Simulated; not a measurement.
# Al3Ni2: energy landscapes, part 2 of 3

This session takes Al3Ni2 and sets out to disturb the structure and relax it again and break the symmetry and see whether a relaxation comes back.

DFT PBEsol, scalar-relativistic, plane waves, PAW.

## 5. Relaxing from there

input.yaml

```yaml
crystal:
  lattice:
    - [4.0182222693, 0.01417796, 0.0007114447]
    - [-1.9968326611, 3.4468668937, -0.0043284097]
    - [0.0008636322, -0.0055685412, 4.8591881995]
  atoms:
    - { symbol: Al, position: [0.0012325542, 0.0031031099, -0.0018277588] }
    - { symbol: Al, position: [0.3355601883, 0.6669916876, 0.6479117202] }
    - { symbol: Al, position: [0.6645753905, 0.3331853529, 0.3499805435] }
    - { symbol: Ni, position: [0.3301401526, 0.6668648246, 0.1498232557] }
    - { symbol: Ni, position: [0.6684917144, 0.329855025, 0.8541122393] }
basis:
  ecutwfc: 420
kpoints:
  mp_grid: { grid: [12, 12, 8] }
hamiltonian:
  xc: pbesol
scf:
  occupations: { method: gaussian, width: 0.15 }
output:
  forces: true
  stress: true
  eigenvalues: true
relax:
  adjacent_minimum: "off"
  f_tol: 0.01
  max_steps: 80
  cell: { stress_tol: 0.1 }
```

On the command line:

```console
$ dft run input.yaml --threads 2 --pin off --max-ram 5120MiB --backend cpu --events-out ev --progress --plain --runs-dir out
```

Log:

```text
Warning: RAYON_NUM_THREADS=2 ignored (pool sized by the plan → 2); use --threads N
Engine: dft, aarch64-unknown-linux-gnu
Pseudopotentials: kind: paw
Pseudopotential: Al, paw, valence charge 3, recommended cutoff 420 eV (normal), Al.paw
Pseudopotential: Ni, paw, valence charge 18, recommended cutoff 420 eV (normal), Ni.paw
Functional definition: PBEsol
  exchange = pbesol_x
  correlation = pbesol_c
Crystal: 5 atoms, lattice volume = 67.439 Å³
Basis set: ecut = 420 eV, 1335 PW (Γ), exchange–correlation on 54×54×72 points (8 copies of the dense FFT grid, shifted against one another)
Bands: 28, of which v1, the nominal top of the filled ones, is band 23 counted from 1 (22 counted from 0)
Symmetry: 1 space group operations
Space group: P1 (ITA 1), of the structure as read, at distance tolerance 4.1e-5 Å
k-points: 580 of 1152 (time reversal used)
Non-local potential: Al, projectors of the file, l = 0: 2, l = 1: 2, l = 2: 1
Non-local potential: Ni, projectors of the file, l = 0: 3, l = 1: 2, l = 2: 3, l = 3: 1
PAW form: soft (Blöchl's): semilocal exchange-correlation on the pseudo side does not see the compensation charge
PAW frozen core: Al, regenerated for the run's functional, and the local potential with it (the file was generated under x = pbe(κ = 0.804, μ = 0.2195149727645171), c = pbe(β = 0.06672455060314922))
PAW frozen core: Ni, regenerated for the run's functional, and the local potential with it (the file was generated under x = pbe(κ = 0.804, μ = 0.2195149727645171), c = pbe(β = 0.06672455060314922))
PAW one-centre angular grid: Al, 110 points (default); XC on 64 Gauss nodes
PAW one-centre angular grid: Ni, 590 points (default); XC on 64 Gauss nodes
Initial density: superposition of atomic densities (neutral atoms: chi_scale 0, normalization atom), corrected by the library's trained network
Initial wavefunctions: pseudopotential atomic-orbital guess
Functional: x = pbesol(κ = 0.804, μ = 0.12345679012345678), c = pbesol(β = 0.046)
SCF iter   1: F=—  HF=-13186.705730 eV  |F-HF|=—  |Δ(HF+E_count)|=         —  Δρ=1.39e-2  dr2=7.34e-2  ethr=1.77e-3  ⟨swp⟩=6.0  Hψ=72951  notcnv=0
preconditioner: auto → Kerker (q_TF=auto, 2.550 Å⁻¹)  [metal: Δε(μ)=0.002 eV  Ē_g=6.704 eV  σ=0.150 eV  W_gap=0.01  n_scr=20 (ndim 8)  ℏωp=24.4 eV  f_vac=0.000  D(μ)=1.24/eV (n_scr^D=8)]
SCF iter   2: F=—  HF=-13186.694922 eV  |F-HF|=—  |Δ(HF+E_count)|=   1.08e-2  Δρ=3.04e-3  dr2=4.31e-3  ethr=1.63e-4  ⟨swp⟩=2.9  Hψ=30546  notcnv=0  defer=33
SCF iter   3: F=—  HF=-13186.694296 eV  |F-HF|=—  |Δ(HF+E_count)|=   6.26e-4  Δρ=7.83e-4  dr2=5.49e-4  ethr=9.58e-6  ⟨swp⟩=1.6  Hψ=22369  notcnv=0  defer=33
SCF iter   4: F=—  HF=-13186.694152 eV  |F-HF|=—  |Δ(HF+E_count)|=   1.44e-4  Δρ=1.47e-4  dr2=2.66e-5  ethr=1.22e-6  ⟨swp⟩=2.0  Hψ=23109  notcnv=0  defer=33
SCF iter   5: F=—  HF=-13186.694081 eV  |F-HF|=—  |Δ(HF+E_count)|=   7.14e-5  Δρ=6.94e-5  dr2=2.75e-6  ethr=5.90e-8  ⟨swp⟩=2.0  Hψ=25004  notcnv=0  defer=33
SCF iter   6: F=—  HF=-13186.694080 eV  |F-HF|=—  |Δ(HF+E_count)|=   2.19e-7  Δρ=2.34e-5  dr2=2.42e-7  ethr=6.12e-9  ⟨swp⟩=2.0  Hψ=22448  notcnv=0  defer=33
SCF iter   7: F=-13186.694080 eV  HF=-13186.694080 eV  |F-HF|=4.89e-9  |Δ(HF+E_count)|=   4.56e-9  Δρ=4.23e-6  dr2=1.44e-8  ethr=2.22e-10  ⟨swp⟩=7.4  Hψ=75801  notcnv=0
SCF 1 converged in 7 iterations: F = -13186.694080 eV  dr2 = 1.44e-8
relax step   1: F+E_penalty+E_count = -13186.69408047 eV  Δ(F+E_penalty+E_count) = +0.000e0 eV  max|allowed force component| = 2.471e-1 eV/Å  Δτ_max = 0.0000 Å  P = +0.054 GPa  Ω = 67.439 Å³  (7 SCF iters, dr2 threshold 1.00e-7 eV, accepted)
Crystal: 5 atoms, lattice volume = 67.430 Å³
Initial density: handed on by an earlier stage of this run
Initial wavefunctions: those handed on with the density
iter 1 solved again at ethr=2.13e-6 eV; its pass at ethr=3.10e-3 eV (dr2=9.61e-4 eV) is discarded
SCF iter   1: F=—  HF=-13186.701388 eV  |F-HF|=—  |Δ(HF+E_count)|=         —  Δρ=9.35e-4  dr2=9.35e-4  ethr=2.13e-6  ⟨swp⟩=2.0  Hψ=79336  notcnv=0
preconditioner: auto → Kerker (q_TF=auto, 2.550 Å⁻¹)  [metal: Δε(μ)=0.000 eV  Ē_g=6.730 eV  σ=0.150 eV  W_gap=0.00  n_scr=20 (ndim 8)  ℏωp=24.4 eV  f_vac=0.000  D(μ)=1.25/eV (n_scr^D=8)]
SCF iter   2: F=—  HF=-13186.701213 eV  |F-HF|=—  |Δ(HF+E_count)|=   1.76e-4  Δρ=5.56e-4  dr2=3.91e-4  ethr=2.08e-6  ⟨swp⟩=1.0  Hψ=16240  notcnv=0
SCF iter   3: F=—  HF=-13186.701021 eV  |F-HF|=—  |Δ(HF+E_count)|=   1.91e-4  Δρ=1.21e-4  dr2=9.45e-6  ethr=8.68e-7  ⟨swp⟩=2.0  Hψ=24305  notcnv=0
SCF iter   4: F=—  HF=-13186.701019 eV  |F-HF|=—  |Δ(HF+E_count)|=   2.57e-6  Δρ=5.86e-5  dr2=2.24e-6  ethr=2.10e-8  ⟨swp⟩=2.0  Hψ=23846  notcnv=0
iter 5 did not close the SCF: its close was put off for the readings that it lacked (scf_convergence_deferred on its scf_iter line)
SCF iter   5: F=-13186.701018 eV  HF=-13186.701018 eV  |F-HF|=6.01e-8  |Δ(HF+E_count)|=   3.37e-7  Δρ=1.10e-5  dr2=1.14e-7  ethr=4.98e-9  ⟨swp⟩=1.9  Hψ=23360  notcnv=0
SCF iter   6: F=-13186.701018 eV  HF=-13186.701018 eV  |F-HF|=8.93e-9  |Δ(HF+E_count)|=   2.26e-8  Δρ=3.69e-6  dr2=1.64e-8  ethr=2.54e-10  ⟨swp⟩=2.2  Hψ=61072  notcnv=0
SCF 2 converged in 6 iterations: F = -13186.701018 eV  dr2 = 1.64e-8
relax step   2: F+E_penalty+E_count = -13186.70101815 eV  Δ(F+E_penalty+E_count) = -6.938e-3 eV  max|allowed force component| = 1.387e-1 eV/Å  Δτ_max = 0.0111 Å  P = +0.027 GPa  Ω = 67.430 Å³  energy of the carried Pulay correction = +2.901e-6 eV  (6 SCF iters, dr2 threshold 5.00e-7 eV, accepted)
Crystal: 5 atoms, lattice volume = 67.419 Å³
Basis set: ecut = 420 eV, 1325 PW (Γ), exchange–correlation on 54×54×72 points (8 copies of the dense FFT grid, shifted against one another)
iter 1 solved again at ethr=4.60e-6 eV; its pass at ethr=3.10e-3 eV (dr2=2.07e-3 eV) is discarded
SCF iter   1: F=—  HF=-13186.704887 eV  |F-HF|=—  |Δ(HF+E_count)|=         —  Δρ=1.26e-3  dr2=2.07e-3  ethr=4.60e-6  ⟨swp⟩=2.0  Hψ=79499  notcnv=0
preconditioner: auto → Kerker (q_TF=auto, 2.551 Å⁻¹)  [metal: Δε(μ)=0.001 eV  Ē_g=6.735 eV  σ=0.150 eV  W_gap=0.00  n_scr=20 (ndim 8)  ℏωp=24.4 eV  f_vac=0.000  D(μ)=1.25/eV (n_scr^D=8)]
SCF iter   2: F=—  HF=-13186.704471 eV  |F-HF|=—  |Δ(HF+E_count)|=   4.15e-4  Δρ=7.66e-4  dr2=8.58e-4  ethr=4.60e-6  ⟨swp⟩=1.0  Hψ=16240  notcnv=0
SCF iter   3: F=—  HF=-13186.704179 eV  |F-HF|=—  |Δ(HF+E_count)|=   2.93e-4  Δρ=1.20e-4  dr2=1.18e-5  ethr=1.91e-6  ⟨swp⟩=2.0  Hψ=24513  notcnv=0
SCF iter   4: F=—  HF=-13186.704115 eV  |F-HF|=—  |Δ(HF+E_count)|=   6.36e-5  Δρ=7.72e-5  dr2=3.83e-6  ethr=2.61e-8  ⟨swp⟩=2.0  Hψ=23914  notcnv=0
iter 5 did not close the SCF: its close was put off for the readings that it lacked (scf_convergence_deferred on its scf_iter line)
SCF iter   5: F=-13186.704115 eV  HF=-13186.704115 eV  |F-HF|=1.14e-7  |Δ(HF+E_count)|=   4.68e-7  Δρ=1.70e-5  dr2=2.12e-7  ethr=8.50e-9  ⟨swp⟩=1.9  Hψ=21222  notcnv=0
SCF iter   6: F=-13186.704115 eV  HF=-13186.704115 eV  |F-HF|=1.67e-8  |Δ(HF+E_count)|=   4.12e-8  Δρ=4.79e-6  dr2=3.12e-8  ethr=4.71e-10  ⟨swp⟩=2.7  Hψ=62306  notcnv=0
SCF 3 converged in 6 iterations: F = -13186.704115 eV  dr2 = 3.12e-8
relax step   3: F+E_penalty+E_count = -13186.70411461 eV  Δ(F+E_penalty+E_count) = -3.096e-3 eV  max|allowed force component| = 1.642e-2 eV/Å  Δτ_max = 0.0128 Å  P = +0.054 GPa  Ω = 67.419 Å³  energy of the carried Pulay correction = +7.012e-6 eV  (6 SCF iters, dr2 threshold 5.00e-7 eV, accepted)
Crystal: 5 atoms, lattice volume = 67.451 Å³
iter 1 solved again at ethr=7.87e-8 eV; its pass at ethr=3.10e-3 eV (dr2=3.54e-5 eV) is discarded
SCF iter   1: F=—  HF=-13186.704250 eV  |F-HF|=—  |Δ(HF+E_count)|=         —  Δρ=1.89e-4  dr2=3.48e-5  ethr=7.87e-8  ⟨swp⟩=2.0  Hψ=77733  notcnv=0
preconditioner: auto → Kerker (q_TF=auto, 2.550 Å⁻¹)  [metal: Δε(μ)=0.005 eV  Ē_g=6.731 eV  σ=0.150 eV  W_gap=0.02  n_scr=20 (ndim 8)  ℏωp=24.3 eV  f_vac=0.000  D(μ)=1.26/eV (n_scr^D=8)]
SCF iter   2: F=—  HF=-13186.704183 eV  |F-HF|=—  |Δ(HF+E_count)|=   6.75e-5  Δρ=1.09e-4  dr2=1.52e-5  ethr=7.74e-8  ⟨swp⟩=1.0  Hψ=16240  notcnv=0
SCF iter   3: F=—  HF=-13186.704178 eV  |F-HF|=—  |Δ(HF+E_count)|=   4.76e-6  Δρ=3.27e-5  dr2=6.34e-7  ethr=3.37e-8  ⟨swp⟩=2.1  Hψ=24339  notcnv=0
SCF iter   4: F=—  HF=-13186.704178 eV  |F-HF|=—  |Δ(HF+E_count)|=   1.95e-7  Δρ=1.14e-5  dr2=1.02e-7  ethr=1.41e-9  ⟨swp⟩=2.0  Hψ=23809  notcnv=0
iter 5 did not close the SCF: its close was put off for the readings that it lacked (scf_convergence_deferred on its scf_iter line)
SCF iter   5: F=-13186.704178 eV  HF=-13186.704178 eV  |F-HF|=4.66e-9  |Δ(HF+E_count)|=   1.51e-8  Δρ=2.61e-6  dr2=7.27e-9  ethr=2.26e-10  ⟨swp⟩=1.0  Hψ=16297  notcnv=0
SCF iter   6: F=-13186.704178 eV  HF=-13186.704178 eV  |F-HF|=1.07e-9  |Δ(HF+E_count)|=   1.23e-9  Δρ=1.39e-6  dr2=1.39e-9  ethr=1.61e-11  ⟨swp⟩=2.2  Hψ=49755  notcnv=0
SCF 4 converged in 6 iterations: F = -13186.704178 eV  dr2 = 1.39e-9
relax step   4: F+E_penalty+E_count = -13186.70417781 eV  Δ(F+E_penalty+E_count) = -6.320e-5 eV  max|allowed force component| = 3.976e-4 eV/Å  Δτ_max = 0.0031 Å  P = -0.017 GPa  Ω = 67.451 Å³  energy of the carried Pulay correction = -4.264e-6 eV  (6 SCF iters, dr2 threshold 6.02e-8 eV, accepted)
Initial wavefunctions: pseudopotential atomic-orbital guess (no wavefunctions were taken with the density)
iter 1 solved again at ethr=5.80e-7 eV; its pass at ethr=3.10e-3 eV (dr2=2.61e-4 eV) is discarded
SCF iter   1: F=—  HF=-13186.704251 eV  |F-HF|=—  |Δ(HF+E_count)|=         —  Δρ=1.78e-4  dr2=4.47e-7  ethr=5.80e-7  ⟨swp⟩=2.7  Hψ=107755  notcnv=0
eigensolver tolerance schedule: the retry pair's looser diagonalisation over-reported the residual by 582.71 of it (diagonalisation noise at 0.12 of the residual, at the tolerance the schedule requests for it); recorded, not acted on — ethr = c·dr2/N_el stays at c = 1.0e-1
preconditioner: auto → Kerker (q_TF=auto, 2.550 Å⁻¹)  [metal: Δε(μ)=0.006 eV  Ē_g=6.731 eV  σ=0.150 eV  W_gap=0.02  n_scr=20 (ndim 8)  ℏωp=24.3 eV  f_vac=0.000  D(μ)=1.25/eV (n_scr^D=8)]
SCF iter   2: F=—  HF=-13186.704194 eV  |F-HF|=—  |Δ(HF+E_count)|=   5.72e-5  Δρ=9.04e-5  dr2=1.16e-7  ethr=9.94e-10  ⟨swp⟩=2.0  Hψ=28909  notcnv=0
SCF iter   3: F=—  HF=-13186.704195 eV  |F-HF|=—  |Δ(HF+E_count)|=   1.23e-6  Δρ=2.52e-6  dr2=1.77e-9  ethr=2.58e-10  ⟨swp⟩=1.0  Hψ=16240  notcnv=0
iter 4 did not close the SCF: its close was put off for the readings that it lacked (scf_convergence_deferred on its scf_iter line)
SCF iter   4: F=-13186.704195 eV  HF=-13186.704195 eV  |F-HF|=8.73e-11  |Δ(HF+E_count)|=  1.53e-10  Δρ=3.55e-7  dr2=1.56e-10  ethr=3.93e-12  ⟨swp⟩=2.0  Hψ=26391  notcnv=0
iter 5 did not close the SCF: its close was put off for the readings that it lacked (scf_convergence_deferred on its scf_iter line)
SCF iter   5: F=-13186.704195 eV  HF=-13186.704195 eV  |F-HF|=3.46e-11  |Δ(HF+E_count)|=  1.82e-12  Δρ=2.14e-7  dr2=6.79e-11  ethr=1.00e-12  ⟨swp⟩=1.0  Hψ=16240  notcnv=0
iter 6 did not close the SCF: its close was put off for the readings that it lacked (scf_convergence_deferred on its scf_iter line)
SCF iter   6: F=-13186.704195 eV  HF=-13186.704195 eV  |F-HF|=3.64e-12  |Δ(HF+E_count)|=  9.09e-12  Δρ=5.48e-8  dr2=2.21e-12  ethr=1.00e-12  ⟨swp⟩=1.0  Hψ=16240  notcnv=0
iter 7 did not close the SCF: its close was put off for the readings that it lacked (scf_convergence_deferred on its scf_iter line)
SCF iter   7: F=-13186.704195 eV  HF=-13186.704195 eV  |F-HF|=1.82e-12  |Δ(HF+E_count)|=  3.64e-12  Δρ=4.33e-8  dr2=9.56e-13  ethr=1.00e-12  ⟨swp⟩=1.0  Hψ=16240  notcnv=0
SCF iter   8: F=-13186.704195 eV  HF=-13186.704195 eV  |F-HF|=0.00e0  |Δ(HF+E_count)|=  3.64e-12  Δρ=1.29e-8  dr2=1.45e-13  ethr=1.00e-12  ⟨swp⟩=1.6  Hψ=36177  notcnv=0
SCF 5 converged in 8 iterations: F = -13186.704195 eV  dr2 = 1.45e-13
relax step   5: F+E_penalty+E_count = -13186.70419509 eV  Δ(F+E_penalty+E_count) = -1.728e-5 eV  max|allowed force component| = 3.955e-4 eV/Å  Δτ_max = 0.0000 Å  P = -0.017 GPa  Ω = 67.451 Å³  stress off target by 2.15e-2 GPa  SCF on the basis re-selected at this cell (its energy is not comparable with the rows above)  (8 SCF iters)
basis re-selected at this cell: Δ(F+E_penalty+E_count) = -1.728e-5 eV, ΔP = +0.000 GPa vs the last step (what re-selecting the basis moved, of the pressure what is left beyond the Pulay correction that the steps carried, after the strain that the cell walked since its last selection, with what the two solves' SCF thresholds leave and, on support functions, any second-order correction that the steps lacked; it is no measure of the basis error at this ecutwfc). This SCF's stress stands 2.15e-2 GPa from its target on what of the cell is left free (relax.cell.stress_tol is 1.00e-1 GPa) and its largest allowed force component is 3.96e-4 eV/Å (relax.f_tol is 1.00e-2 eV/Å): within both
SCF converged after 8 iterations
Free energy (F): -13186.704195 eV
Harris-Foulkes:  -13186.704195 eV  (|F-HF|=0.00e0)
Internal energy: -13186.690077 eV  (E = F + TS)
E sigma→0 (E₀):  -13186.697136 eV
Entropy (-TS):   -0.014118 eV (-2.824 meV/atom)
Fermi energy:    11.282067 eV
--- Per-component energies (eV) ---
  E_band       = -761.131331
  E_kinetic    = 645.416531
  E_local      = -10238.380905  (includes V_loc(G=0)·N_el)
  E_nonlocal   = 1301.740229
  E_hartree    = 4451.099345
  E_xc         = -291.383977
  E_vxc        = -311.686145  (∫ρ·V_xc dr)
  E_paw        = -4555.460683  (= ΣΔE_a)
  E_vpaw       = -1060.420776  (= ΣTr[D̂ρ^β])
  E_aug_tail   = 0.001033  (compensation charges beyond the density's cutoff)
  E_ewald      = -4500.173645
  E_core_change = 0.451995  (= ΣΔE_core)
  E_smearing   = -0.014118  (= −TS)
  E_closure    = 0.000000  (closes the sum)
  Σ components = -13186.704195   (vs F -13186.704195, Δ=0.00e0)
--- Forces (eV/Å), atoms counted from 1 ---
  atom   1  Al     0.00000517     0.00005649     0.00039553
  atom   2  Al    -0.00002372    -0.00002057    -0.00021153
  atom   3  Al    -0.00000451     0.00001257     0.00016005
  atom   4  Ni    -0.00003085     0.00003032    -0.00003219
  atom   5  Ni     0.00005390    -0.00007880    -0.00031187
  max |Σ_I F_I| component: 3.36e-9 eV/Å
--- Stress (GPa, compression-positive) ---
       -0.019679      -0.002268      -0.002411
       -0.002268      -0.014799       0.000159
       -0.002411       0.000159      -0.016182
  P = ⅓ Tr σ = -0.0169 GPa (-0.169 kbar)
--- Band table (eV; the first three rows and the last of 580) ---
  k-point 0: bands = ["-91.7921", "-91.7868", "-52.3709", "-52.3562", "-52.3383", "-52.3383", "-52.3166", "-52.3166", "0.7019", "6.0466", "6.4363", "7.6989", "7.6990", "8.2769", "8.2770", "9.1740", "9.1740", "9.5449", "9.6177", "9.6177", "9.9981", "12.5462", "12.5465", "14.4492", "14.4494", "15.6439", "16.0008", "18.2011"]
  k-point 1: bands = ["-91.7921", "-91.7868", "-52.3710", "-52.3562", "-52.3383", "-52.3383", "-52.3166", "-52.3166", "0.7977", "5.2251", "7.0116", "7.6850", "7.6851", "8.2629", "8.2629", "9.2021", "9.2021", "9.3891", "9.6253", "9.6254", "10.5865", "12.6499", "12.6502", "14.4866", "14.4868", "15.6573", "16.0184", "17.4146"]
  k-point 2: bands = ["-91.7921", "-91.7868", "-52.3710", "-52.3563", "-52.3383", "-52.3382", "-52.3166", "-52.3166", "1.0799", "4.1961", "7.4305", "7.6534", "7.6534", "8.2287", "8.2288", "9.2830", "9.2830", "9.2936", "9.6278", "9.6278", "11.8272", "12.9577", "12.9580", "14.5796", "14.5799", "15.6652", "16.1066", "16.3910"]
  k-point 579: bands = ["-91.7903", "-91.7885", "-52.3688", "-52.3654", "-52.3403", "-52.3294", "-52.3192", "-52.3147", "4.7875", "4.7876", "5.1315", "5.7793", "7.6514", "8.3204", "8.3881", "8.7967", "8.8611", "8.9166", "9.3874", "9.5305", "9.5696", "10.2352", "10.9504", "12.8371", "13.4024", "14.5318", "17.6673", "18.4917"]
--- Relaxed structure (4 steps of the walk, 4 accepted, 1 SCFs on fresh bases) ---
  F+E_penalty+E_count = -13186.70419509 eV   max|allowed force component| = 3.955e-4 eV/Å   (the final SCF, on the basis selected at the relaxed cell)
  cell:  # Å, volume = 67.4507 Å³
    - [4.003184038525403, 5.388555813534463e-5, 4.932100273598815e-5]
    - [-2.0015454117899822, 3.4667365299237045, -2.6479778797123404e-5]
    - [5.9449220397880115e-5, -1.7883807629393705e-6, 4.860228466139214]
  atoms:
    - { symbol: Al, position: [-8.16710431212162e-7, -1.0816334683981305e-6, -1.5756527351313926e-5] }
    - { symbol: Al, position: [0.33332983744257955, 0.6666637989058618, 0.6477517804030819] }
    - { symbol: Al, position: [0.6666713576523137, 0.3333365365969915, 0.35225353915403973] }
    - { symbol: Ni, position: [0.33333415736158845, 0.6666668337035759, 0.1455652760826465] }
    - { symbol: Ni, position: [0.6666654642539495, 0.33333391242703975, 0.8544451607875834] }
```

It took 4.5 min on 2 threads of Arm Neoverse V1, shared host; peak memory 1.1 GiB.

The steps of the relaxation:

| step | energy from step 1 (eV/cell) | largest force component (eV/Å) | pressure (GPa) | volume (Å³) |
| --- | --- | --- | --- | --- |
| 1 | 0.0000 | 0.2471 | 0.05 | 67.44 |
| 2 | -0.0069 | 0.1387 | 0.03 | 67.43 |
| 3 | -0.0100 | 0.0164 | 0.05 | 67.42 |
| 4 | -0.0101 | 0.0004 | -0.02 | 67.45 |
| 5 | -0.0101 | 0.0004 | -0.02 | 67.45 |

Step 1 is the start. Step 5 repeats the geometry before it on a plane-wave basis chosen anew for that cell, so its energy need not be comparable with the rows above.

|  | before | after | change |
| --- | --- | --- | --- |
| a (Å) | 4.018 | 4.003 | -0.4 % |
| b (Å) | 3.983 | 4.003 | +0.5 % |
| c (Å) | 4.859 | 4.860 | 0.0 % |
| α (°) | 90.12 | 90.00 | -0.1 % |
| β (°) | 89.98 | 90.00 | 0.0 % |
| γ (°) | 119.88 | 120.00 | +0.1 % |
| volume (Å³/atom) | 13.49 | 13.49 | 0.0 % |
| shortest distance (Å) | 2.390 | 2.417 | +1.1 % |
| space group (0.01 Å) | P1 | P-3m1 | changed |

## 6. Breaking the symmetry

Atom 5 moved 0.15 Å. Displacements in the unstrained cell, with the mean shift removed:

```csv
atom,ux (Å),uy (Å),uz (Å)
Al1,0.015,-0.024,-0.010
Al2,0.015,-0.024,-0.010
Al3,0.015,-0.024,-0.010
Ni4,0.015,-0.024,-0.010
Ni5,-0.061,0.095,0.039
```

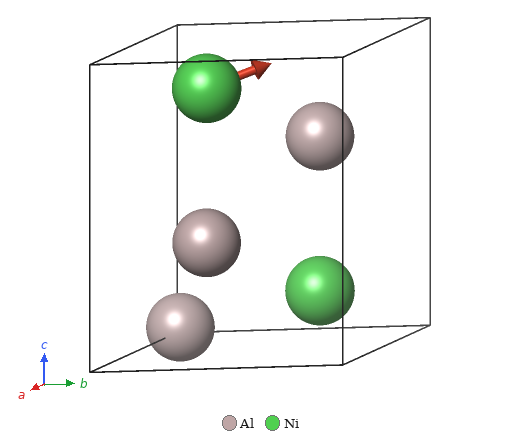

The displacements as arrows, enlarged. Each atom of the cell is drawn once.

(Part 2 of 3 ends here.)
